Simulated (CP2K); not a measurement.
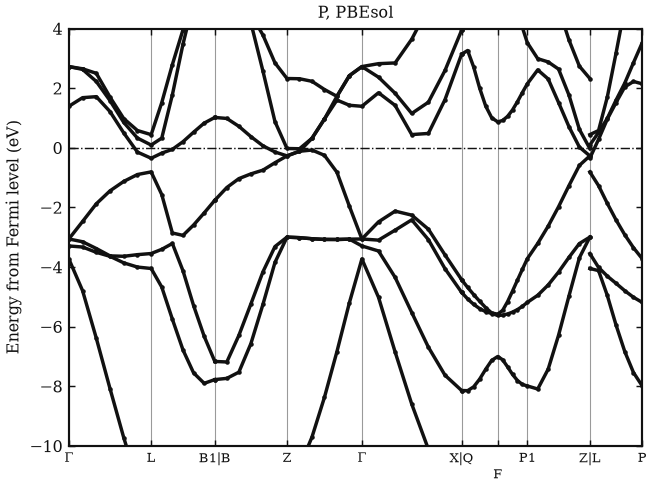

Band structure. Energies are counted from the Fermi level. The path has few k points, so lines between them are rough.

### Which Bravais lattice do the labels of the path belong to?

A rhombohedral lattice: the path Γ–L–B1|B–Z–Γ–X|Q–F–P1–Z|L–P runs through the special points of its Brillouin zone.

System: P, space group R-3m, 2 atoms in the primitive cell.

```cif
data_structure
_symmetry_space_group_name_H-M 'R-3m:H'
_symmetry_Int_Tables_number 166
_cell_length_a 3.4515
_cell_length_b 3.4515
_cell_length_c 9.3890
_cell_angle_alpha 90.000
_cell_angle_beta 90.000
_cell_angle_gamma 120.000
_cell_volume 96.86
loop_
_atom_site_label
_atom_site_type_symbol
_atom_site_symmetry_multiplicity
_atom_site_Wyckoff_symbol
_atom_site_fract_x
_atom_site_fract_y
_atom_site_fract_z
_atom_site_occupancy
P1 P 6 c 0.00000 0.00000 0.22708 1
```

Method: PBEsol, POTENTIAL_UZH P GTH-PBE-q5; TZVP-MOLOPT-PBE-GTH basis, no spin polarisation, no spin-orbit coupling, 9×9×9 k mesh, Fermi-Dirac smearing of 0.01 eV (CP2K 2026.2).

### Metal, semiconductor or insulator?

A metal: bands cross the Fermi level along this path.

### Which levels at Γ lie nearest to the Fermi level?

At Γ the nearest levels lie 3.06 eV below and 1.39 eV above the Fermi level.

The potentials were made for another functional. The basis of atomic orbitals isn't converged, which shifts gaps and empty levels. The k mesh is thin for a metal, so its Fermi level is uncertain. This isn't the form of P at room conditions, which is orthorhombic. Bands are joined in order of energy, so crossings between the computed points show as kinks or gaps. In reduced coordinates of the cell that was run, L is (0.5, 0, 0), B1 is (0.5, 0.234, −0.234), B is (0.766, 0.5, 0.234), Z is (0.5, 0.5, 0.5), X is (0.367, 0, −0.367), Q is (0.633, 0.367, 0), F is (0.5, 0.5, 0), P1 is (0.633, 0.633, 0.234) and P is (0.766, 0.367, 0.367).

Cost: the PBEsol band structure behind this (2 atoms in its input) needed 17 s of wall time on one thread of Arm Neoverse V2. Launch command: `OMP_NUM_THREADS=1 cp2k.psmp -i p_bands.inp -o p_bands.out`. The host was shared with other jobs.
